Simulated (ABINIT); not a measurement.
# Which band structure is which?

CaF₂ and BaF₂ in one structure type (Fm3̄m), both calculated in ABINIT with the LDA functional. They differ in one element alone, Ca and Ba, which stand in one column of the periodic table. Each panel has its zero at its own valence-band top.

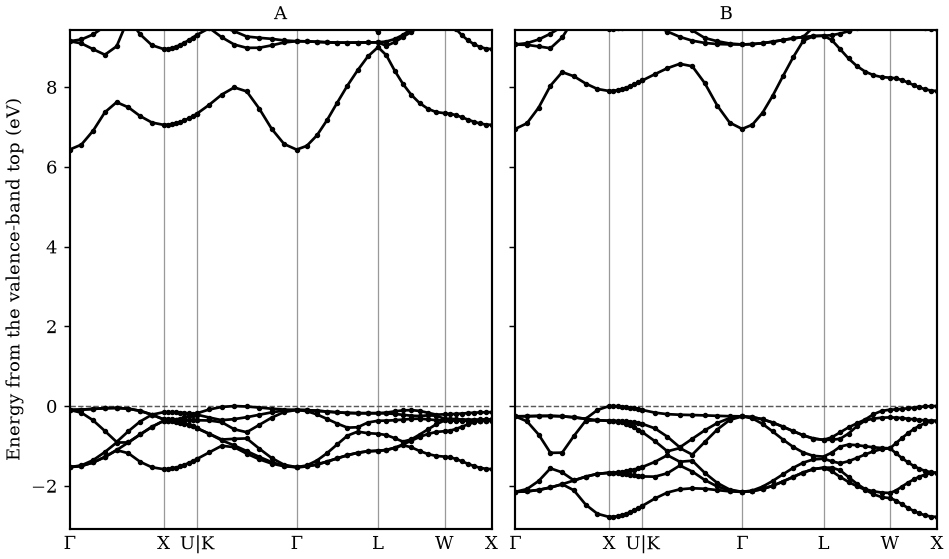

**Which panel shows which compound? The gap falls down the column in these runs.**

A is BaF₂ and B is CaF₂.

| compound | a (Å) | gap on the path (eV) | kind | valence top | conduction bottom |
| --- | --- | --- | --- | --- | --- |
| CaF₂ | 5.46 | 6.95 | indirect | X | Γ |
| BaF₂ | 6.20 | 6.43 | indirect | between K and Γ (about 37 % of the way from K) | Γ |

Both gaps are indirect on this path. Spin–orbit coupling is left out, which matters most for the heaviest of them.

Measured cost of this study's runs, whether or not they are used above (ABINIT, LDA, 3 atoms, cutoff 36 Ha), on shared hosts:

| run | formula | k-mesh | hardware | wall time |
| --- | --- | --- | --- | --- |
| SCF | CaF2 | 6×6×6 | 1 thread of Arm Neoverse V1 | 24 s |
| bands | CaF2 | – | 1 thread of Arm Neoverse V1 | 40 s |
| SCF | BaF2 | 6×6×6 | 4 MPI ranks of Arm Neoverse V2 | 9.5 s |
| bands | BaF2 | – | 4 MPI ranks of Arm Neoverse V2 | 13 s |

Each time is that of one step. Some steps read the files of earlier runs, which need not all be listed here.
